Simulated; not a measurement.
**Charge state 0 of V_F in RaF2 (Fm-3m)**

How does the lattice of RaF2 (Fm-3m) respond to V_F at charge 0, and which states lie at the filling edge? The model is a cell of 48 host atoms with 1 F taken out.

Method: plane-wave PAW DFT, PBEsol; relaxation and single points of a defect supercell.

## Step 1: The structure

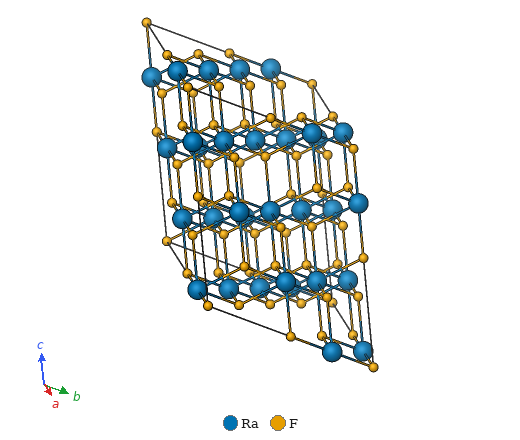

The cell as given, slightly off an axis (radium blue, fluorine orange). Some periodic images of atoms are drawn too.

The cell holds 47 atoms: 16 Ra and 31 F. Cell: a = 10.965 Å, b = 10.965 Å, c = 10.965 Å, α = 109.5°, β = 109.5°, γ = 109.5°. It derives from RaF2 (space group Fm-3m). Nearest the centre at fractional (0.500, 0.750, 0.500): Ra7 at 2.74 Å, Ra16 at 2.74 Å, Ra12 at 2.74 Å, Ra9 at 2.74 Å, F42 at 3.17 Å, F38 at 3.17 Å, F40 at 3.17 Å, F39 at 3.17 Å.

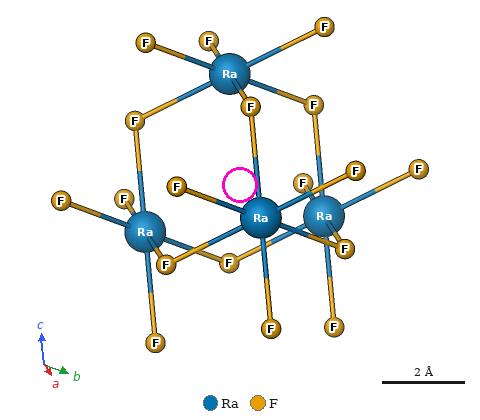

The atoms within 5 Å of the centre. A ring marks the centre wherever it is empty.

Known beforehand: the electronic dielectric constant, 2.45, and the static one, 8.44, from a response run on this crystal (DFPT, PBEsol) at that run's own cell.

The cell's shortest repeat is 11.0 Å.

Spin is on, and the cell's moment is fixed at 1 μB.

## Step 2: Relaxing the atoms, PBEsol

Random displacements of about 0.05 Å break the site symmetry at the start, so that the relaxation can reach a distorted minimum if there is one. Forces are taken at the zone centre alone. The electron count is odd, so at least one spin is unpaired; this run locks the moment at 1 μB.

Input file q0_M1.relax/input.yaml:

```yaml
crystal:
  lattice:
    - [-6.33056001, 6.33056001, 6.33056001]
    - [6.33056001, -6.33056001, 6.33056001]
    - [6.33056001, 6.33056001, -6.33056001]
  atoms:
    - { symbol: Ra, position: [0.0, 0.0, 0.0] }
    - { symbol: Ra, position: [0.0, 0.25, 0.75] }
    - { symbol: Ra, position: [0.0, 0.5, 0.5] }
    - { symbol: Ra, position: [0.0, 0.75, 0.25] }
    - { symbol: Ra, position: [0.25, 0.0, 0.75] }
    - { symbol: Ra, position: [0.25, 0.25, 0.5] }
    - { symbol: Ra, position: [0.25, 0.5, 0.25] }
    - { symbol: Ra, position: [0.25, 0.75, 0.0] }
    - { symbol: Ra, position: [0.5, 0.0, 0.5] }
    - { symbol: Ra, position: [0.5, 0.25, 0.25] }
    - { symbol: Ra, position: [0.5, 0.5, 0.0] }
    - { symbol: Ra, position: [0.5, 0.75, 0.75] }
    - { symbol: Ra, position: [0.75, 0.0, 0.25] }
    - { symbol: Ra, position: [0.75, 0.25, 0.0] }
    - { symbol: Ra, position: [0.75, 0.5, 0.75] }
    - { symbol: Ra, position: [0.75, 0.75, 0.5] }
    - { symbol: F, position: [0.0, 0.0, 0.75] }
    - { symbol: F, position: [0.0, 0.25, 0.5] }
    - { symbol: F, position: [0.0, 0.5, 0.25] }
    - { symbol: F, position: [0.0, 0.75, 0.0] }
    - { symbol: F, position: [0.25, 0.0, 0.5] }
    - { symbol: F, position: [0.25, 0.25, 0.25] }
    - { symbol: F, position: [0.25, 0.5, 0.0] }
    - { symbol: F, position: [0.25, 0.75, 0.75] }
    - { symbol: F, position: [0.5, 0.0, 0.25] }
    - { symbol: F, position: [0.5, 0.25, 0.0] }
    - { symbol: F, position: [0.5, 0.5, 0.75] }
    - { symbol: F, position: [0.75, 0.0, 0.0] }
    - { symbol: F, position: [0.75, 0.25, 0.75] }
    - { symbol: F, position: [0.75, 0.5, 0.5] }
    - { symbol: F, position: [0.75, 0.75, 0.25] }
    - { symbol: F, position: [0.0, 0.0, 0.25] }
    - { symbol: F, position: [0.0, 0.25, 0.0] }
    - { symbol: F, position: [0.0, 0.5, 0.75] }
    - { symbol: F, position: [0.0, 0.75, 0.5] }
    - { symbol: F, position: [0.25, 0.0, 0.0] }
    - { symbol: F, position: [0.25, 0.25, 0.75] }
    - { symbol: F, position: [0.25, 0.5, 0.5] }
    - { symbol: F, position: [0.25, 0.75, 0.25] }
    - { symbol: F, position: [0.5, 0.0, 0.75] }
    - { symbol: F, position: [0.5, 0.25, 0.5] }
    - { symbol: F, position: [0.5, 0.5, 0.25] }
    - { symbol: F, position: [0.5, 0.75, 0.0] }
    - { symbol: F, position: [0.75, 0.0, 0.5] }
    - { symbol: F, position: [0.75, 0.25, 0.25] }
    - { symbol: F, position: [0.75, 0.5, 0.0] }
    - { symbol: F, position: [0.75, 0.75, 0.75] }
  host:
    repeats: [1, 1, 1]
    atoms:
      - { symbol: Ra, position: [0.0, 0.0, 0.0] }
      - { symbol: Ra, position: [0.0, 0.25, 0.75] }
      # ... 46 more atoms of the perfect host
basis:
  ecutwfc: 420
  xc_grid: 2
hamiltonian:
  xc: pbesol
kpoints:
  mp_grid: { grid: [1, 1, 1] }
magnetization:
  spin_polarized: true
  initial_magnetization: 1
  spin_locking: { lock_magnetization: hard }
scf:
  occupations: { method: fixed }
  max_iter: 60
output:
  forces: true
  charged_corrections:
    epsilon: 2.45
    static_epsilon: 8.44
    defect_position: [0.5, 0.75, 0.5]
relax:
  f_tol: 0.02
  max_steps: 80
  random_displacement: { amplitude: 0.05, seed: 9556 }
checkpoint:
  write: "../q0_M1.relax.run"
  compress: false
  write_wavefunctions: true
  write_every: 100000
```

Launch:

```
$ dft run input.yaml --threads 4 --pin off --max-ram 7536MiB --backend cpu --events-out ev --progress --plain --runs-dir out
```

Numbers of over 12 decimals in the logs are rounded to 6 here.

Log:

```text
[... repeated set-up lines and file paths are left out, and long positions are rounded to six places ...]
Warning: basis.ecutwfc = 420 eV is below the records' recommended 540 eV, and the density's cutoff is lower with it unless basis.ecutrho_ratio is high enough to keep the records' density cutoff: compare with a run at a higher cutoff
Engine: dft, aarch64-unknown-linux-gnu
Pseudopotentials: kind: paw
Pseudopotential: Ra, paw, valence charge 20, recommended cutoff 540 eV (normal), Ra.paw
Pseudopotential: F, paw, valence charge 7, recommended cutoff 420 eV (normal), F.paw
Functional definition: PBEsol
  exchange = pbesol_x
  correlation = pbesol_c
Crystal: 47 atoms, lattice volume = 1014.814 Å³
Basis set: ecut = 420 eV, 19861 PW (Γ), exchange–correlation on 180×180×180 points (8 copies of the dense FFT grid, shifted against one another)
Bands: 323, of which v1, the nominal top of the filled ones, is band 269 counted from 1 (268 counted from 0)
Symmetry: 1 space group operations
k-points: 1
Non-local potential: Ra, projectors of the file, l = 0: 3, l = 1: 3, l = 2: 3, l = 3: 3
Non-local potential: F, projectors of the file, l = 0: 2, l = 1: 2, l = 2: 1
PAW form: soft (Blöchl's): semilocal exchange-correlation on the pseudo side does not see the compensation charge
PAW frozen core: Ra, regenerated for the run's functional, and the local potential with it (the file was generated under x = pbe(κ = 0.804, μ = 0.219515), c = pbe(β = 0.066725))
PAW frozen core: F, regenerated for the run's functional, and the local potential with it (the file was generated under x = pbe(κ = 0.804, μ = 0.219515), c = pbe(β = 0.066725))
PAW one-centre angular grid: Ra, 590 points (default); XC on 64 Gauss nodes
PAW one-centre angular grid: F, 110 points (default); XC on 64 Gauss nodes
Initial density: superposition of atomic densities (chi_scale 0.1, normalization cell, long waves kept (reshape's long-wave potential 0.34 eV rms))
Starting moments: Σ|m| = 1 μB on 47 of 47 sites
Initial wavefunctions: pseudopotential atomic-orbital guess
Functional: x = pbesol(κ = 0.804, μ = 0.123457), c = pbesol(β = 0.046)
SCF iter   1: F=—  HF=-268006.199558 eV  |F-HF|=—  |Δ(HF+E_count)|=         —  Δρ=1.22e-1 (↑1.20e-1 ↓1.22e-1)  dr2=5.82e2  dr2_m=2.11e-1  M=1.000 μB ∫|m|=1.117 μB  β_m=0.30  ethr=3.10e-3  ⟨swp⟩=5.0  Hψ=2102  notcnv=0  defer=100
preconditioner: auto → Resta (q_TF=auto, 2.454 Å⁻¹)  ε∞=4.0  [insulator: Δε(μ)=0.035 eV  Ē_g=12.604 eV  n_scr=248 (ndim 8)  ℏωp=21.7 eV  f_vac=0.035  ε∞_Penn≈4.0]
spin=Collinear: Resta preconditioning applied to the charge; magnetization (m = ρ↑ − ρ↓) channel mixes plain (no charge-response kernel on spin).
SCF iter   2: F=—  HF=-267890.026665 eV  |F-HF|=—  |Δ(HF+E_count)|=    1.16e2  Δρ=2.42e-2 (↑2.42e-2 ↓2.41e-2)  dr2=5.16e1  dr2_m=6.57e-2  M=1.000 μB ∫|m|=1.050 μB  β_m=0.33  ethr=3.10e-3  ⟨swp⟩=4.0  Hψ=1305  notcnv=0  defer=100
SCF iter   3: F=—  HF=-267877.246974 eV  |F-HF|=—  |Δ(HF+E_count)|=    1.28e1  Δρ=1.55e-2 (↑1.50e-2 ↓1.55e-2)  dr2=2.09e1  dr2_m=2.64e-2  M=1.000 μB ∫|m|=1.032 μB  β_m=0.63  ethr=3.10e-3  ⟨swp⟩=2.5  Hψ=1013  notcnv=0  defer=103
SCF iter   4: F=—  HF=-267868.455517 eV  |F-HF|=—  |Δ(HF+E_count)|=    8.79e0  Δρ=7.36e-3 (↑7.03e-3 ↓7.36e-3)  dr2=1.64e0  dr2_m=1.27e-3  M=1.000 μB ∫|m|=1.040 μB  β_m=0.60  ethr=3.10e-3  ⟨swp⟩=3.5  Hψ=1031  notcnv=0  defer=100
SCF iter   5: F=—  HF=-267868.239067 eV  |F-HF|=—  |Δ(HF+E_count)|=   2.16e-1  Δρ=2.56e-3 (↑2.52e-3 ↓2.56e-3)  dr2=3.29e-1  dr2_m=6.18e-4  M=1.000 μB ∫|m|=1.039 μB  β_m=0.72  ethr=3.06e-4  ⟨swp⟩=2.0  Hψ=1022  notcnv=0  defer=100
SCF iter   6: F=—  HF=-267868.359728 eV  |F-HF|=—  |Δ(HF+E_count)|=   1.21e-1  Δρ=7.58e-4 (↑7.58e-4 ↓7.50e-4)  dr2=4.28e-2  dr2_m=1.19e-4  M=1.000 μB ∫|m|=1.046 μB  β_m=0.86  ethr=6.12e-5  ⟨swp⟩=4.0  Hψ=750  notcnv=0  defer=105
SCF iter   7: F=—  HF=-267868.428802 eV  |F-HF|=—  |Δ(HF+E_count)|=   6.91e-2  Δρ=3.96e-4 (↑3.96e-4 ↓3.68e-4)  dr2=6.25e-3  dr2_m=3.01e-5  M=1.000 μB ∫|m|=1.045 μB  β_m=0.93  ethr=7.97e-6  ⟨swp⟩=4.0  Hψ=873  notcnv=0  defer=105
SCF iter   8: F=—  HF=-267868.440085 eV  |F-HF|=—  |Δ(HF+E_count)|=   1.13e-2  Δρ=4.34e-4 (↑4.32e-4 ↓4.34e-4)  dr2=5.11e-3  dr2_m=2.33e-6  M=1.000 μB ∫|m|=1.043 μB  β_m=0.78  ethr=1.16e-6  ⟨swp⟩=3.0  Hψ=1001  notcnv=0  defer=105
SCF iter   9: F=—  HF=-267868.441067 eV  |F-HF|=—  |Δ(HF+E_count)|=   9.83e-4  Δρ=8.00e-5 (↑6.35e-5 ↓8.00e-5)  dr2=2.98e-4  dr2_m=2.42e-6  M=1.000 μB ∫|m|=1.041 μB  β_m=0.84  ethr=9.52e-7  ⟨swp⟩=3.0  Hψ=899  notcnv=0  defer=105
SCF iter  10: F=—  HF=-267868.441054 eV  |F-HF|=—  |Δ(HF+E_count)|=   1.30e-5  Δρ=2.00e-5 (↑2.00e-5 ↓1.94e-5)  dr2=1.08e-5  dr2_m=9.53e-7  M=1.000 μB ∫|m|=1.041 μB  β_m=0.86  ethr=5.56e-8  ⟨swp⟩=3.0  Hψ=897  notcnv=0  defer=105
SCF iter  11: F=-267868.441059 eV  HF=-267868.441057 eV  |F-HF|=1.26e-6  |Δ(HF+E_count)|=   3.06e-6  Δρ=7.96e-6 (↑7.96e-6 ↓7.68e-6)  dr2=1.66e-6  dr2_m=3.69e-8  M=1.000 μB ∫|m|=1.041 μB  ethr=1.86e-9  ⟨swp⟩=3.5  Hψ=1569  notcnv=0
SCF 1 converged in 11 iterations: F = -267868.441059 eV  dr2 = 1.66e-6
  greatest PAW one-centre occupation: 0.994 electrons in one spin orbital (limit 2), on the Ra atom at site 11 (counted from 0), in its partial waves of l = 2
relax step   1: F+E_penalty+E_count = -267868.44105867 eV  Δ(F+E_penalty+E_count) = +0.000e0 eV  max|allowed force component| = 5.351e-1 eV/Å  Δτ_max = 0.0000 Å  (11 SCF iters, dr2 threshold 1.00e-5 eV, accepted)
[... the SCF cycles and remarks between the steps are left out from here to the last step ...]
relax step   2: F+E_penalty+E_count = -267868.37202593 eV  Δ(F+E_penalty+E_count) = +6.903e-2 eV  max|allowed force component| = 7.833e-1 eV/Å  Δτ_max = 0.1948 Å  (10 SCF iters, dr2 threshold 1.79e-5 eV, rejected (line search))
relax step   3: F+E_penalty+E_count = -267868.76164863 eV  Δ(F+E_penalty+E_count) = -3.206e-1 eV  max|allowed force component| = 7.791e-2 eV/Å  Δτ_max = 0.0974 Å  (10 SCF iters, accepted)
SCF iter   1: F=—  HF=-267868.783950 eV  |F-HF|=—  |Δ(HF+E_count)|=         —  Δρ=1.16e-3 (↑1.16e-3 ↓1.12e-3)  dr2=4.29e-2  dr2_m=6.83e-5  M=1.000 μB ∫|m|=1.044 μB  β_m=0.30  ethr=1.87e-4  ⟨swp⟩=5.0  Hψ=1257  notcnv=0  defer=103
SCF iter   2: F=—  HF=-267868.777191 eV  |F-HF|=—  |Δ(HF+E_count)|=   6.76e-3  Δρ=7.64e-4 (↑7.64e-4 ↓7.33e-4)  dr2=1.81e-2  dr2_m=2.42e-5  M=1.000 μB ∫|m|=1.045 μB  β_m=0.57  ethr=7.98e-6  ⟨swp⟩=2.0  Hψ=723  notcnv=0  defer=104
SCF iter   3: F=—  HF=-267868.772955 eV  |F-HF|=—  |Δ(HF+E_count)|=   4.24e-3  Δρ=9.63e-5 (↑9.45e-5 ↓9.63e-5)  dr2=1.96e-4  dr2_m=8.71e-7  M=1.000 μB ∫|m|=1.046 μB  β_m=0.65  ethr=3.37e-6  ⟨swp⟩=2.5  Hψ=1091  notcnv=0  defer=104
SCF iter   4: F=—  HF=-267868.772930 eV  |F-HF|=—  |Δ(HF+E_count)|=   2.49e-5  Δρ=3.39e-5 (↑3.35e-5 ↓3.39e-5)  dr2=2.92e-5  dr2_m=2.83e-7  M=1.000 μB ∫|m|=1.046 μB  β_m=0.70  ethr=3.64e-8  ⟨swp⟩=2.0  Hψ=831  notcnv=0  defer=102
SCF iter   5: F=—  HF=-267868.772615 eV  |F-HF|=—  |Δ(HF+E_count)|=   3.16e-4  Δρ=1.54e-5 (↑1.54e-5 ↓1.51e-5)  dr2=7.83e-6  dr2_m=2.45e-8  M=1.000 μB ∫|m|=1.046 μB  β_m=0.66  ethr=5.43e-9  ⟨swp⟩=2.0  Hψ=891  notcnv=0  defer=100
SCF iter   6: F=—  HF=-267868.772615 eV  |F-HF|=—  |Δ(HF+E_count)|=   1.45e-7  Δρ=4.61e-6 (↑4.59e-6 ↓4.61e-6)  dr2=9.64e-7  dr2_m=1.41e-9  M=1.000 μB ∫|m|=1.046 μB  β_m=0.83  ethr=1.46e-9  ⟨swp⟩=2.0  Hψ=891  notcnv=0  defer=100
iter 7 did not close the SCF: its close was put off for a magnetic moment that had not settled (scf_convergence_deferred on its scf_iter line)
SCF iter   7: F=-267868.772615 eV  HF=-267868.772615 eV  |F-HF|=3.78e-8  |Δ(HF+E_count)|=   6.48e-7  Δρ=9.91e-7 (↑9.91e-7 ↓9.01e-7)  dr2=4.86e-8  dr2_m=1.13e-9  M=1.000 μB ∫|m|=1.046 μB  β_m=0.91  ethr=1.86e-11  ⟨swp⟩=2.0  Hψ=1999  notcnv=0
SCF iter   8: F=-267868.772615 eV  HF=-267868.772615 eV  |F-HF|=1.34e-9  |Δ(HF+E_count)|=   5.06e-8  Δρ=6.63e-7 (↑6.63e-7 ↓6.37e-7)  dr2=1.64e-8  dr2_m=2.97e-11  M=1.000 μB ∫|m|=1.046 μB  ethr=9.04e-12  ⟨swp⟩=1.0  Hψ=1733  notcnv=0
SCF 4 converged in 8 iterations: F = -267868.772615 eV  dr2 = 1.64e-8
relax step   4: F+E_penalty+E_count = -267868.77261531 eV  Δ(F+E_penalty+E_count) = -1.097e-2 eV  max|allowed force component| = 3.142e-3 eV/Å  Δτ_max = 0.0159 Å  (8 SCF iters, accepted)
NSCF: frozen V_eff on 1 k-points
the search or the solves at the SCF's close seem to have found levels that the self-consistency loop had missed (the run counts 4). By its estimate they hold under 1e-12 electrons; where the run keeps them, the occupations were computed again with them
SCF converged after 8 iterations
Stability checked in part: among states of this total moment the steps that led to this state did not find it unstable. No probe was made; neither looks for a lower state of another moment (fixed_total_moment; see scf.lower_state_search)
Magnetization: 1.0000 μB (269.0000 up, 268.0000 down)
Absolute magnetization: 1.0471 μB (∫|ρ↑−ρ↓|, with the PAW one-centre terms)
Spin contamination: 0.0008 ħ² per cell (⟨S²⟩ above its minimum at these occupations)
Per-site moments (μB) at R_I (Å): [(0.00101823, 1.127912), (0.00101751, 1.127505), (0.00101721, 1.127787), [... 44 left out ...]
Free energy (F): -267868.772615 eV
Harris-Foulkes:  -267868.772615 eV  (|F-HF|=1.34e-9)
Internal energy: -267868.772615 eV  (E = F + TS)
E sigma→0 (E₀):  -267868.772615 eV
Fermi energy:    9.958452 (↑ 9.958452, ↓ 4.802619) eV
--- Per-component energies (eV) ---
  E_band       = -9499.495854
  E_kinetic    = 11630.202475
  E_local      = -65195.539366  (includes V_loc(G=0)·N_el)
  E_nonlocal   = 10102.491094
  E_hartree    = 24534.716116
  E_xc         = -11973.041340
  E_vxc        = -6316.405690  (∫ρ·V_xc dr)
  E_paw        = -186157.297230  (= ΣΔE_a)
  E_vpaw       = -8790.810990  (= ΣTr[D̂ρ^β])
  E_aug_tail   = 1.133652  (compensation charges beyond the density's cutoff)
  E_ewald      = -50816.245170
  E_core_change = 4.807153  (= ΣΔE_core)
  E_smearing   = -0.000000  (= −TS)
  E_closure    = -0.000000  (closes the sum)
  Σ components = -267868.772615   (vs F -267868.772615, Δ=0.00e0)
--- Forces (eV/Å), atoms counted from 1 ---
  atom   1  Ra    -0.00038935     0.00032212    -0.00110124
  atom   2  Ra    -0.00115744     0.00058218     0.00104737
  [... 4 atoms left out ...]
  atom   7  Ra    -0.00018015    -0.00041323    -0.00019521
  [... 1 atom left out ...]
  atom   9  Ra     0.00088209    -0.00185233     0.00037010
  [... 2 atoms left out ...]
  atom  12  Ra    -0.00055510    -0.00023664    -0.00065524
  [... 3 atoms left out ...]
  atom  16  Ra    -0.00194678    -0.00040800     0.00031042
  [... 21 atoms left out ...]
  atom  38  F      0.00027369     0.00001701     0.00314083
  atom  39  F      0.00046548     0.00042660    -0.00118095
  atom  40  F     -0.00187524     0.00113927    -0.00055401
  [... 1 atom left out ...]
  atom  42  F      0.00115280     0.00071611     0.00075467
  [... 1 atom left out ...]
  atom  44  F      0.00193658     0.00017345    -0.00121109
  [... 2 atoms left out ...]
  atom  47  F      0.00050230    -0.00122330     0.00077796
  max |Σ_I F_I| component: 5.36e-5 eV/Å
--- Band table (eV) ---
  k-point 0 ↑: bands = ["-53.8144", "-53.8138", "-53.8134", "-53.8134", [... 315 left out ...] "15.4941", "15.4989", "15.4989", "15.4992"]
  k-point 0 ↓: bands = ["-53.8087", "-53.8082", "-53.8077", "-53.8077", [... 315 left out ...] "15.5123", "15.5219", "15.5220", "15.5220"]
--- Relaxed structure (4 steps of the walk, 3 accepted, 0 SCFs on fresh bases) ---
  F+E_penalty+E_count = -267868.77261531 eV   max|allowed force component| = 3.142e-3 eV/Å
  atoms:
    - { symbol: Ra, position: [-0.001138, -0.001535, -0.000876] }
    - { symbol: Ra, position: [-0.001187, 0.248749, 0.748854] }
    [... 4 atoms left out ...]
    - { symbol: Ra, position: [0.242997, 0.492922, 0.243295] }
    [... 1 atom left out ...]
    - { symbol: Ra, position: [0.500015, 0.006875, 0.500238] }
    [... 2 atoms left out ...]
    - { symbol: Ra, position: [0.499986, 0.749923, 0.757244] }
    [... 3 atoms left out ...]
    - { symbol: Ra, position: [0.756987, 0.749910, 0.500278] }
    [... 21 atoms left out ...]
    - { symbol: F, position: [0.253258, 0.503162, 0.500249] }
    - { symbol: F, position: [0.253444, 0.749917, 0.253628] }
    - { symbol: F, position: [0.499963, -0.003406, 0.746889] }
    [... 1 atom left out ...]
    - { symbol: F, position: [0.499927, 0.503260, 0.253612] }
    [... 1 atom left out ...]
    - { symbol: F, position: [0.746606, -0.003537, 0.500165] }
    [... 2 atoms left out ...]
    - { symbol: F, position: [0.746597, 0.749843, 0.746892] }
```

Elapsed: 1.8 min, on 4 threads of Arm Neoverse V1, shared host; peak memory 3 GiB.

Step by step:

| step | energy less that of the first step (eV) | largest force component (eV/Å) |
| --- | --- | --- |
| 1 | 0.0000 | 0.5351 |
| 2 | 0.0690 | 0.7833 |
| 3 | -0.3206 | 0.0779 |
| 4 | -0.3316 | 0.0031 |

Relaxation step 2 was tried and not accepted.

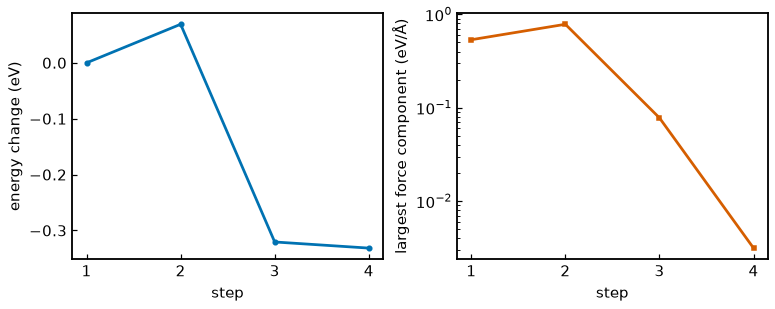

Energy and largest force along the relaxation.

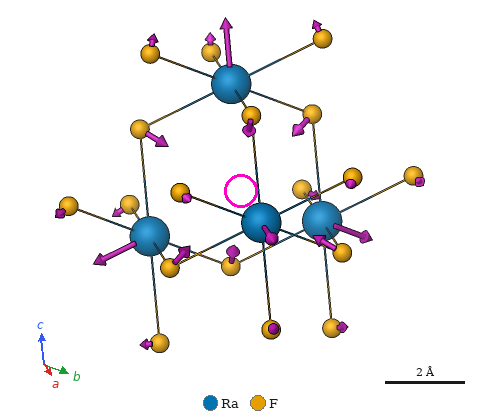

Displacements in the relaxation from the typed sites near the centre, exaggerated, the mean shift taken out; the longest in the cell stands for 0.08 Å. A ring marks the centre wherever it is empty.

The atoms that moved most (Å, from the sites as typed, ahead of the random displacement, the mean shift of all atoms taken out):

| atom | dx | dy | dz | length |
| --- | --- | --- | --- | --- |
| Ra16 | -0.044 | 0.044 | 0.044 | 0.077 |
| Ra12 | 0.044 | 0.044 | -0.044 | 0.077 |
| Ra9 | 0.044 | -0.044 | 0.045 | 0.076 |
| Ra7 | -0.044 | -0.044 | -0.044 | 0.076 |
| F39 | 0.000 | 0.043 | 0.001 | 0.043 |
| F42 | 0.043 | 0.000 | 0.000 | 0.043 |
| F44 | -0.001 | 0.000 | -0.043 | 0.043 |
| F47 | 0.000 | -0.042 | 0.000 | 0.042 |

The largest force component ends at 0.0031 eV/Å, within the tolerance of 0.02 eV/Å. The energy fell by 0.33 eV, counted from the randomly displaced start.

Neighbours of the ideal centre at the end:

| atom | distance (Å) |
| --- | --- |
| Ra9 | 2.816 |
| Ra16 | 2.817 |
| Ra7 | 2.817 |
| Ra12 | 2.821 |
| F39 | 3.120 |
| F44 | 3.120 |
| F42 | 3.121 |
| F40 | 3.124 |
| F47 | 3.125 |
| F38 | 3.126 |

(Part 1 of 2 ends here.)

[Logs are printed without paths, hosts, clocks, repeated set-up lines and the standing remarks that a program may print on its own settings, such as how far it seeks lower states.]

[Hosts, paths, dates, database ids (printed as entryN), source tags and the programs' standing remarks are cut or masked in the printed files.]

[A defect's name tells the site on which it was built; relaxed atoms can leave that site.]

[For some hosts the program warned that the k-mesh of the response run may be too coarse for force constants and the static dielectric constant; such warnings are not shown here.]
